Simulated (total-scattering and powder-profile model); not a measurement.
# Mg₃V₂O₈ on a powder diffractometer, simulated

Mg₃V₂O₈ (space group Cmce, No. 64); a = 6.036 Å, b = 11.461 Å and c = 8.293 Å (computed by DFT). The scan is simulated, not measured: kinematic lines for Cu Kα₁ and Kα₂ radiation, an instrument's peak width, crystallites of 60 nm, a background and counting noise; each point is the mean of three steps.

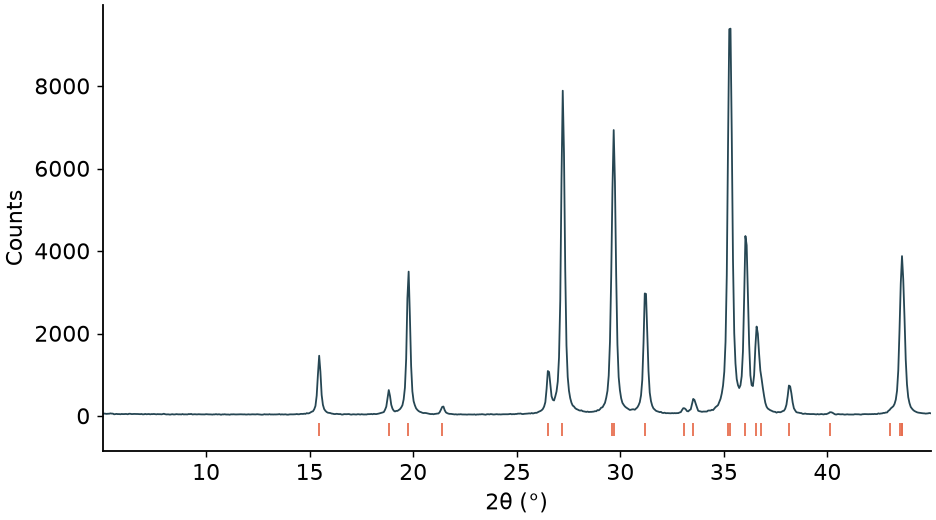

The ticks mark the lines that reach 0.4 % of the strongest. Of the 18 that reach 3 % of the strongest, 13 form maxima of their own and five merge with neighbours. The highest peak, at 35.29°, is made mainly by two lines that merge: (221) and (132). Kα₂ sets a second peak of half the height beside each line, 0.11° higher for (004) at 43.6°, where a line is 0.17° wide, so that the two merge.
